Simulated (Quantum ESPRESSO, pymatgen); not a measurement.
# The cell of Li₂O by three functionals, against the measured one

Li₂O (space group Fm3̄m, No. 225), with a = 4.620 Å, as measured (doi:10.1007/s10947-010-0157-1). The cell and the atoms were relaxed at zero pressure with three functionals in Quantum ESPRESSO.

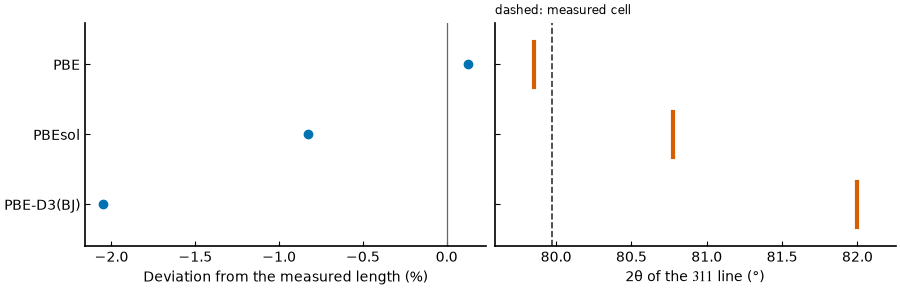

The volume deviates by −6.0 % with PBE-D3(BJ), the smallest cell, to +0.4 % with PBE, the largest. The dispersion correction in PBE-D3(BJ) makes the cell's volume 6.4 % smaller than with PBE alone. In a powder pattern that matters: with Co Kα radiation (1.7903 Å) the (311) line stands at 79.97° for the measured cell and between 79.85° and 82.00° for the computed ones, a smaller cell giving the larger angle. The computed cells leave out thermal expansion and zero-point motion, which usually make a real cell slightly larger; the temperature of the measurement isn't recorded.

| functional | a (Å) | volume (%) |
| --- | --- | --- |
| measured | 4.620 |  |
| PBE-D3(BJ) | 4.525 | −6.0 |
| PBEsol | 4.582 | −2.5 |
| PBE | 4.626 | +0.4 |

Wall times of the underlying runs (Li2O), on shared hosts:

| program | run | level | atoms | k-mesh | cutoff | hardware | wall time |
| --- | --- | --- | --- | --- | --- | --- | --- |
| pymatgen | X-ray powder pattern | – | – | – | – | 4 threads of Arm Neoverse V1 | 2.7 s |
| Quantum ESPRESSO's pw.x | cell relaxation | PBE | 3 | 10×10×10 | 544.2 eV | 4 MPI ranks of Arm Neoverse V1 | 7.2 s |
| Quantum ESPRESSO's pw.x | cell relaxation | PBEsol | 3 | 10×10×10 | 544.2 eV | 4 MPI ranks of Arm Neoverse V1 | 6.9 s |
| Quantum ESPRESSO's pw.x | cell relaxation | PBE-D3(BJ) | 3 | 10×10×10 | 544.2 eV | 4 MPI ranks of Arm Neoverse V1 | 7 s |

[This study's Quantum ESPRESSO runs used version 7.5.]
